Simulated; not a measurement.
# BSiH (singlet): trial inputs and their diagnosis

3 inputs are run for BSiH (singlet) as typed; the log has to tell whether the result can be used and what must change.

Computed with an electronic-structure code, Gaussian basis. Level: the settings change from run to run.

14 further runs of the same task are left out: 5 that didn't finish, 9 set aside as unsound or not needed.

## (1) What is computed

The geometry is a PBE0/def2-TZVP stationary point (not a proven minimum).

3 atoms, charge 0, spin multiplicity 1.

Atoms are counted from 1 here; the program's logs count them from 0.

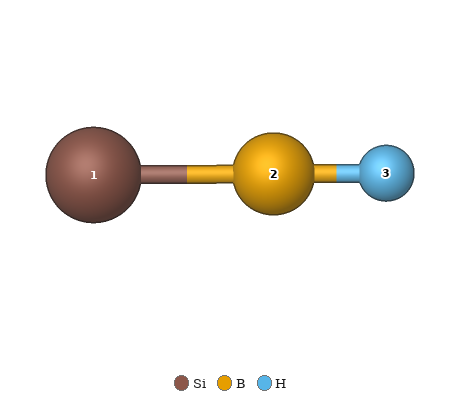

The structure; silicon brown, boron amber, hydrogen blue; atoms are numbered from 1 in the order of the file.

## (2) Try 1

The input, in.yaml:

```yaml
crystal:
  periodic: [false, false, false]
  atoms:
    - {symbol: Si, position_ang: [0.000000, 0.000000, 1.658754]}
    - {symbol: B, position_ang: [0.000000, 0.000000, -0.236394]}
    - {symbol: H, position_ang: [0.000000, 0.000000, -1.422360]}
basis:
  gaussian: {orbitals: STO-3G}
correlation: {active_space: {window: {electrons: 2, orbitals: 2}, fixed_orbitals: true, states: [{multiplicity: 1, weights: [0.5, 1, 1, 1]}], root: 2}}
```

Launch:

```sh
dft run in.yaml --threads 1 --pin off --events-out ev --progress --plain --max-ram 2393MiB
```

What it wrote:

```text
Functional definition: HF
  name "HF"
  cite "Fock, Z. Phys. 61, 126 (1930) doi:10.1007/BF01340294"
  parent pbe
  exchange = exact_x
  correlation = 0
239 factors; integrals over basis functions are off by at most 2.7e-8 eV
mean field evaluation 1: about -8443.7540 eV, gradient 8.8e0 eV
mean field evaluation 2: about -8443.7546 eV, gradient 8.8e0 eV
mean field evaluation 4: about -8444.2231 eV, gradient 1.3e0 eV
mean field evaluation 8: about -8444.2399 eV, gradient 5.6e-3 eV
mean field evaluation 16: about -8444.2399 eV, gradient 9.0e-7 eV
mean field -8444.23994685 eV, -310.3200943352 hartree, gradient 7.9e-6 eV, S^2 0.000000; 2 other end points of the search recorded, 0 dependent functions left out
reference -8444.23994685 eV, -310.3200943352 hartree; 10, 10 occupied and 5, 5 virtual orbitals, 239 factors
Error: 4 states are sought, and the space of determinants holds 3 states of this symmetry and spin
```

Wall time 0.06 s (1 thread of Arm Neoverse V2, shared host).

**Diagnosis.** The run stopped with an error. It says: «4 states are sought, and the space of determinants holds 3 states of this symmetry and spin». Cure: ask for fewer states or enlarge the space.

## (3) Try 2

The input, in.yaml:

```yaml
crystal:
  periodic: [false, false, false]
  atoms:
    - {symbol: Si, position_ang: [0.000000, 0.000000, 1.658754]}
    - {symbol: B, position_ang: [0.000000, 0.000000, -0.236394]}
    - {symbol: H, position_ang: [0.000000, 0.000000, -1.422360]}
basis:
  gaussian: {orbitals: def2-TZVP, fitting: {mean_field: def2-universal-jkfit}}
correlation: {method: fic_mrcisd_q, electrons: outside_noble_gas, active_space: {window: {electrons: 2, orbitals: 2}, states: [{multiplicity: 1, weights: [-1, 1]}]}}
scf: {lower_state_search: off}
```

The command is unchanged.

What it wrote:

```text
Error: set 0 asks for 2 states and needs as many positive weights; it has [-1.0, 1.0]
```

Wall time 0.03 s (1 thread of Arm Neoverse V2, shared host).

Diagnosis: The run was refused. The list of states asked for (weights, spin or count) can't be met. Fix: mend what the message names.

[end of part 1 of 2]
